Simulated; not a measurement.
# C6H18N3NbO: a spread of methods and bases, part 2 of 2

Gaussian basis; the settings change from run to run. Earlier steps stand in the parts before.

## (7) BLYP/def2-mTZVP

This run has coordinates scaled by 0.92, D3(BJ) with three-body dispersion, the search for lower states set to off.

in.yaml

```yaml
crystal:
  periodic: [false, false, false]
  atoms:
    - {symbol: C, position_ang: [-1.550004, 0.473537, 1.664048]}
    - {symbol: N, position_ang: [-0.237576, 0.294670, 1.692016]}
    - {symbol: C, position_ang: [0.270155, 0.476701, 2.905704]}
    - {symbol: Nb, position_ang: [0.712492, -0.226449, 0.215553]}
    - {symbol: O, position_ang: [2.151726, -0.682265, 0.647738]}
    - {symbol: N, position_ang: [0.836232, 1.178779, -0.952396]}
    - {symbol: C, position_ang: [-0.207799, 1.928929, -1.272661]}
    - {symbol: C, position_ang: [1.956634, 1.603173, -1.525505]}
    - {symbol: N, position_ang: [-0.154323, -1.617517, -0.601450]}
    - {symbol: C, position_ang: [-1.269427, -1.448099, -1.296550]}
    - {symbol: C, position_ang: [0.268785, -2.876190, -0.626295]}
    - {symbol: H, position_ang: [-1.925787, 0.299700, 0.746223]}
    - {symbol: H, position_ang: [-1.804093, 1.417858, 1.923719]}
    - {symbol: H, position_ang: [-2.022930, -0.154850, 2.300492]}
    - {symbol: H, position_ang: [-0.151485, -0.151313, 3.577643]}
    - {symbol: H, position_ang: [1.259823, 0.312645, 2.903668]}
    - {symbol: H, position_ang: [0.107605, 1.420252, 3.232371]}
    - {symbol: H, position_ang: [-0.063852, 2.895130, -1.009431]}
    - {symbol: H, position_ang: [-1.042485, 1.617915, -0.803211]}
    - {symbol: H, position_ang: [-0.391746, 1.908624, -2.267400]}
    - {symbol: H, position_ang: [2.734226, 1.033637, -1.247384]}
    - {symbol: H, position_ang: [1.886749, 1.570495, -2.534215]}
    - {symbol: H, position_ang: [2.160044, 2.560449, -1.268742]}
    - {symbol: H, position_ang: [-2.031772, -1.996169, -0.919488]}
    - {symbol: H, position_ang: [-1.147886, -1.720373, -2.263328]}
    - {symbol: H, position_ang: [-1.560024, -0.484061, -1.297164]}
    - {symbol: H, position_ang: [0.433137, -3.189269, -1.574268]}
    - {symbol: H, position_ang: [1.125525, -2.971836, -0.113249]}
    - {symbol: H, position_ang: [-0.414807, -3.499957, -0.217579]}
basis:
  gaussian: {orbitals: def2-mTZVP}
hamiltonian: {xc: {name: BLYP}, dispersion: d3bjatm}
scf: {lower_state_search: off}
output: {forces: true}
```

Launch:

```console
$ dft run in.yaml --threads 11 --pin off --events-out ev --progress --plain --max-ram 110592MiB --backend cuda --devices 0, --max-vram 75GiB
```

What it wrote:

```text
Functional definition: BLYP
  name "BLYP"
  cite "Becke, Phys. Rev. A 38, 3098 (1988) doi:10.1103/PhysRevA.38.3098"
  cite "Lee, Yang & Parr, Phys. Rev. B 37, 785 (1988) doi:10.1103/PhysRevB.37.785"
  parameter beta = 0.0042
  parameter a = 0.04918
  parameter b = 0.132
  parameter c = 0.2533
  parameter d = 0.349
  exchange = b88_x(beta = beta)
  correlation = lyp_c(a = a, b = b, c = c, d = d)
these checks for a lower state are left out or cut short: stability, starts, cluster_reference, orbital_swaps, neighbouring_geometries, increment
2767 factors; their error is unknown
mean field evaluation 1: about -14516.3166 eV, gradient 1.7e2 eV
mean field evaluation 2: about -14257.8779 eV, gradient 3.6e2 eV
mean field evaluation 4: about -14567.4893 eV, gradient 7.1e1 eV
mean field evaluation 8: about -14576.1926 eV, gradient 1.0e0 eV
mean field evaluation 16: about -14576.0451 eV, gradient 1.8e-2 eV
mean field -14576.04506593 eV, -535.6597761747 hartree, gradient 6.7e-6 eV, S^2 0.000000; 0 other end points of the search recorded, 0 dependent functions left out
the calculation of the forces begins
reference -14576.04565510 eV, -535.6597978263 hartree; 48, 48 occupied and 234, 234 virtual orbitals, 2767 factors
Total energy: -14578.04615974 eV, -535.7333150158 hartree
Atom 0 at    -1.550004     0.473537     1.664048 Å, force    -1.849751     0.213165    -0.421319 eV/Å
Atom 1 at    -0.237576     0.294670     1.692016 Å, force     0.132912     0.256769     0.106950 eV/Å
Atom 2 at     0.270155     0.476701     2.905704 Å, force     1.045908     0.198340     1.596031 eV/Å
Atom 3 at     0.712492    -0.226449     0.215553 Å, force    -5.598734     1.779057    -1.678735 eV/Å
Atom 4 at     2.151726    -0.682265     0.647738 Å, force    12.396022    -3.925774     3.721934 eV/Å
Atom 5 at     0.836232     1.178779    -0.952396 Å, force     0.126694    -0.100564    -0.247516 eV/Å
Atom 6 at    -0.207799     1.928929    -1.272661 Å, force    -1.705583     0.815347    -0.267408 eV/Å
Atom 7 at     1.956634     1.603173    -1.525505 Å, force     1.768519     0.333108    -0.668728 eV/Å
Atom 8 at    -0.154323    -1.617517    -0.601450 Å, force    -0.047360    -0.213300     0.209098 eV/Å
Atom 9 at    -1.269427    -1.448099    -1.296550 Å, force    -1.594506     0.602381    -0.858359 eV/Å
Atom 10 at     0.268785    -2.876190    -0.626295 Å, force     0.870486    -1.701385     0.177579 eV/Å
Atom 11 at    -1.925787     0.299700     0.746223 Å, force    -1.761685    -0.587156    -3.422920 eV/Å
Atom 12 at    -1.804093     1.417858     1.923719 Å, force    -1.214371     3.660643     1.006187 eV/Å
Atom 13 at    -2.022930    -0.154850     2.300492 Å, force    -2.047745    -2.381839     2.447201 eV/Å
Atom 14 at    -0.151485    -0.151313     3.577643 Å, force    -1.532393    -2.379924     2.817830 eV/Å
Atom 15 at     1.259823     0.312645     2.903668 Å, force     3.933607    -0.559066     0.352759 eV/Å
Atom 16 at     0.107605     1.420252     3.232371 Å, force    -0.534836     3.664712     1.486595 eV/Å
Atom 17 at    -0.063852     2.895130    -1.009431 Å, force     0.373165     3.848494     0.952017 eV/Å
Atom 18 at    -1.042485     1.617915    -0.803211 Å, force    -3.396262    -0.953534     1.648441 eV/Å
Atom 19 at    -0.391746     1.908624    -2.267400 Å, force    -0.886691     0.067487    -3.885009 eV/Å
Atom 20 at     2.734226     1.033637    -1.247384 Å, force     3.302727    -2.056193     0.879816 eV/Å
Atom 21 at     1.886749     1.570495    -2.534215 Å, force    -0.061861    -0.041489    -3.989847 eV/Å
Atom 22 at     2.160044     2.560449    -1.268742 Å, force     0.992328     3.768383     0.876109 eV/Å
Atom 23 at    -2.031772    -1.996169    -0.919488 Å, force    -3.129578    -2.087744     1.317054 eV/Å
Atom 24 at    -1.147886    -1.720373    -2.263328 Å, force     0.271072    -1.023056    -3.838721 eV/Å
Atom 25 at    -1.560024    -0.484061    -1.297164 Å, force    -1.396440     3.630239    -0.188248 eV/Å
Atom 26 at     0.433137    -3.189269    -1.574268 Å, force     0.707070    -1.445179    -3.655858 eV/Å
Atom 27 at     1.125525    -2.971836    -0.113249 Å, force     3.391489    -0.744691     1.962949 eV/Å
Atom 28 at    -0.414807    -3.499957    -0.217579 Å, force    -2.554203    -2.637234     1.564117 eV/Å
Dipole moment:    -0.538534     0.170214    -0.161868 e Å
Checks for a lower state left out: stability, starts, cluster_reference, orbital_swaps, neighbouring_geometries, increment
```

Wall time 2 s (1 × H100 with 11 threads of AMD EPYC 7R13, shared host); peak host memory 0.9 GiB.

Largest force 13.525 eV/Å, dipole 2.82 D.

## (8) PBEsol/ANO-RCC-VTZP

in.yaml

```yaml
crystal:
  periodic: [false, false, false]
  atoms:
    - {symbol: C, position_ang: [-1.684787, 0.514714, 1.808748]}
    - {symbol: N, position_ang: [-0.258234, 0.320293, 1.839147]}
    - {symbol: C, position_ang: [0.293646, 0.518154, 3.158374]}
    - {symbol: Nb, position_ang: [0.774448, -0.246140, 0.234297]}
    - {symbol: O, position_ang: [2.338833, -0.741592, 0.704063]}
    - {symbol: N, position_ang: [0.908948, 1.281282, -1.035213]}
    - {symbol: C, position_ang: [-0.225868, 2.096662, -1.383327]}
    - {symbol: C, position_ang: [2.126777, 1.742580, -1.658158]}
    - {symbol: N, position_ang: [-0.167742, -1.758171, -0.653751]}
    - {symbol: C, position_ang: [-1.379812, -1.574021, -1.409294]}
    - {symbol: C, position_ang: [0.292158, -3.126294, -0.680756]}
    - {symbol: H, position_ang: [-2.093247, 0.325760, 0.811112]}
    - {symbol: H, position_ang: [-1.960970, 1.541150, 2.090999]}
    - {symbol: H, position_ang: [-2.198837, -0.168315, 2.500535]}
    - {symbol: H, position_ang: [-0.164658, -0.164471, 3.888742]}
    - {symbol: H, position_ang: [1.369372, 0.339832, 3.156161]}
    - {symbol: H, position_ang: [0.116961, 1.543753, 3.513447]}
    - {symbol: H, position_ang: [-0.069405, 3.146881, -1.097207]}
    - {symbol: H, position_ang: [-1.133136, 1.758604, -0.873055]}
    - {symbol: H, position_ang: [-0.425811, 2.074592, -2.464565]}
    - {symbol: H, position_ang: [2.971985, 1.123519, -1.355853]}
    - {symbol: H, position_ang: [2.050814, 1.707060, -2.754582]}
    - {symbol: H, position_ang: [2.347874, 2.783096, -1.379067]}
    - {symbol: H, position_ang: [-2.208448, -2.169749, -0.999443]}
    - {symbol: H, position_ang: [-1.247702, -1.869971, -2.460139]}
    - {symbol: H, position_ang: [-1.695678, -0.526153, -1.409961]}
    - {symbol: H, position_ang: [0.470801, -3.466596, -1.711161]}
    - {symbol: H, position_ang: [1.223396, -3.230257, -0.123097]}
    - {symbol: H, position_ang: [-0.450878, -3.804301, -0.236499]}
basis:
  gaussian: {orbitals: ANO-RCC-VTZP}
hamiltonian: {xc: {name: PBEsol}}
output: {forces: true}
```

Same command.

What it wrote, shortened:

```text
Functional definition: PBEsol
  name "PBEsol"
  cite "Perdew et al., Phys. Rev. Lett. 100, 136406 (2008) doi:10.1103/PhysRevLett.100.136406"
  cite "Perdew, Burke & Ernzerhof, Phys. Rev. Lett. 77, 3865 (1996) doi:10.1103/PhysRevLett.77.3865"
  parent pbesol
[...]
3829 factors; their error is unknown
[...]
mean field -116843.59537153 eV, -4293.9229304703 hartree, gradient 3.0e-5 eV, S^2 0.000000; 0 other end points of the search recorded, 0 dependent functions left out
[...]
reference -116843.59550337 eV, -4293.9229353151 hartree; 62, 62 occupied and 558, 558 virtual orbitals, 3829 factors
Total energy: -116843.59550337 eV, -4293.9229353151 hartree
Relativity: scalar
Atom 0 at    -1.684787     0.514714     1.808748 Å, force     0.226200    -0.020774    -0.001031 eV/Å
Atom 1 at    -0.258234     0.320293     1.839147 Å, force     0.003122     0.014730     0.012876 eV/Å
[...]
Atom 19 at    -0.425811     2.074592    -2.464565 Å, force    -0.051602     0.004080    -0.320591 eV/Å
Atom 20 at     2.971985     1.123519    -1.355853 Å, force     0.245367    -0.185393     0.091141 eV/Å
Atom 21 at     2.050814     1.707060    -2.754582 Å, force    -0.023954    -0.002428    -0.319862 eV/Å
Atom 22 at     2.347874     2.783096    -1.379067 Å, force     0.059979     0.310638     0.074067 eV/Å
Atom 23 at    -2.208448    -2.169749    -0.999443 Å, force    -0.241913    -0.185424     0.112891 eV/Å
Atom 24 at    -1.247702    -1.869971    -2.460139 Å, force     0.038517    -0.098486    -0.312380 eV/Å
Atom 25 at    -1.695678    -0.526153    -1.409961 Å, force    -0.087046     0.320611     0.004856 eV/Å
Atom 26 at     0.470801    -3.466596    -1.711161 Å, force     0.042536    -0.103862    -0.304905 eV/Å
Atom 27 at     1.223396    -3.230257    -0.123097 Å, force     0.273524    -0.025707     0.165543 eV/Å
Atom 28 at    -0.450878    -3.804301    -0.236499 Å, force    -0.219128    -0.199972     0.122349 eV/Å
Dipole moment:    -0.625789     0.197782    -0.188075 e Å
```

It took 11 s on 1 × H100 with 11 threads of AMD EPYC 7R13, shared host; peak host memory 2 GiB.

Largest force 0.520 eV/Å, dipole 3.28 D.

## (9) LC-wPBE/def2-TZVPD

Options: high accuracy.

Changes to in.yaml since step 8:

```diff
@@ -33,4 +33,4 @@
 basis:
-  gaussian: {orbitals: ANO-RCC-VTZP}
-hamiltonian: {xc: {name: PBEsol}}
-output: {forces: true}
+  gaussian: {orbitals: def2-TZVPD}
+hamiltonian: {xc: {name: LC-wPBE}}
+accuracy: high
```

Launched as before.

What it wrote, shortened:

```text
Functional definition: LC-wPBE
  name "LC-wPBE"
  cite "Vydrov & Scuseria, J. Chem. Phys. 125, 234109 (2006) doi:10.1063/1.2409292"
  cite "Heyd & Scuseria, J. Chem. Phys. 120, 7274 (2004) doi:10.1063/1.1668634"
  cite "Ernzerhof & Perdew, J. Chem. Phys. 109, 3313 (1998) doi:10.1063/1.476928"
  cite "Perdew, Burke & Ernzerhof, Phys. Rev. Lett. 77, 3865 (1996) doi:10.1103/PhysRevLett.77.3865"
  parent pbe
[...]
9809 factors; integrals over basis functions are off by at most 1.2e-7 eV
1914 factors; integrals over basis functions are off by at most 3.0e-9 eV
[...]
mean field -14584.36454189 eV, -535.9655112770 hartree, gradient 3.5e-8 eV, S^2 0.000000; 0 other end points of the search recorded, 0 dependent functions left out
reference -14584.36454189 eV, -535.9655112770 hartree; 48, 48 occupied and 527, 527 virtual orbitals, 9809 factors
Total energy: -14584.36454189 eV, -535.9655112770 hartree
```

Wall time 12 s (1 × H100 with 11 threads of AMD EPYC 7R13, shared host); peak host memory 2.5 GiB.

## (10) LC-wPBE/def2-mTZVP

This run has high accuracy.

Changes to in.yaml since step 9:

```diff
@@ -33,3 +33,3 @@
 basis:
-  gaussian: {orbitals: def2-TZVPD}
+  gaussian: {orbitals: def2-mTZVP}
 hamiltonian: {xc: {name: LC-wPBE}}
```

Launched as before.

What it wrote, shortened:

```text
Functional definition: LC-wPBE
  name "LC-wPBE"
  cite "Vydrov & Scuseria, J. Chem. Phys. 125, 234109 (2006) doi:10.1063/1.2409292"
  cite "Heyd & Scuseria, J. Chem. Phys. 120, 7274 (2004) doi:10.1063/1.1668634"
  cite "Ernzerhof & Perdew, J. Chem. Phys. 109, 3313 (1998) doi:10.1063/1.476928"
  cite "Perdew, Burke & Ernzerhof, Phys. Rev. Lett. 77, 3865 (1996) doi:10.1103/PhysRevLett.77.3865"
  parent pbe
[...]
6113 factors; integrals over basis functions are off by at most 1.3e-7 eV
1456 factors; integrals over basis functions are off by at most 1.0e-8 eV
[...]
mean field -14582.55680973 eV, -535.8990783457 hartree, gradient 2.2e-8 eV, S^2 0.000000; 0 other end points of the search recorded, 0 dependent functions left out
reference -14582.55680974 eV, -535.8990783457 hartree; 48, 48 occupied and 234, 234 virtual orbitals, 6113 factors
Total energy: -14582.55680974 eV, -535.8990783457 hartree
```

Run time: 5.5 s. Hardware: 1 × H100 with 11 threads of AMD EPYC 7R13, shared host; peak host memory 1.5 GiB.

## (11) All runs side by side

```csv
level,charge,multiplicity,geometry,functions,energy (eV),time
r2SCAN/x2c-TZVPPall,-1,2,shaken,641,-116967.832,41 s
BLYP/cc-pVTZ-DK,-1,2,shaken,629,-116974.751,12 s
wB97X/cc-pVTZ-DK,0,3,relaxed,629,-116973.912,1.8 min
wB97M-V/def2-TZVPD,0,1,shaken,575,-14582.650,4.2 s
B97/cc-pVTZ-DK,0,1,relaxed,629,-116972.279,6 s
BLYP/def2-mTZVP,0,1,scaled,282,-14578.046,2 s
PBEsol/ANO-RCC-VTZP,0,1,relaxed,620,-116843.596,11 s
LC-wPBE/def2-TZVPD,0,1,relaxed,575,-14584.365,12 s
LC-wPBE/def2-mTZVP,0,1,relaxed,282,-14582.557,5.5 s
```

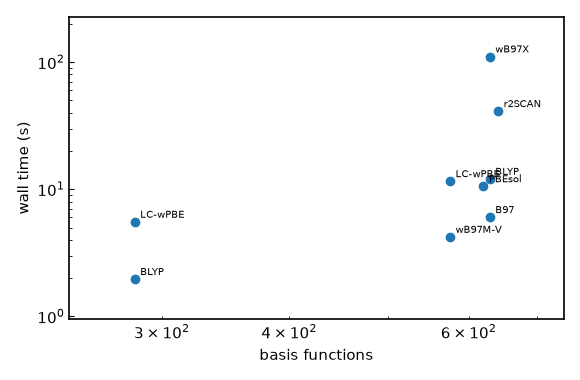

Wall time against the number of basis functions (shared host).

## (12) Results

This closing draws on all 2 parts.

| quantity | value |
| --- | --- |
| runs | 9 |
| quickest | BLYP/def2-mTZVP, 2 s |
| slowest | wB97X/cc-pVTZ-DK, 1.8 min |
| spread of total energies, same state and geometry | 102389.7 eV |
| dipole, same state and geometry | 3.28 to 3.35 D |

What this shows: Run time spans a factor of 56, from BLYP/def2-mTZVP to wB97X/cc-pVTZ-DK. The jobs differ in tasks and options as well as level. Total energies at one charge and spin differ by 102390 eV between levels, so only differences within one level mean anything. Some of these runs are scalar-relativistic and others not, which shifts the totals of all-electron atoms past neon by eV; core potentials, where a basis has them, take the core out of the total altogether. At the PBE0-D4/def2-TZVP geometry and in the same state, runs without warnings or point charges leave forces up to 0.52 eV/Å (PBEsol/ANO-RCC-VTZP), against 13.5 eV/Å where the atoms were moved.
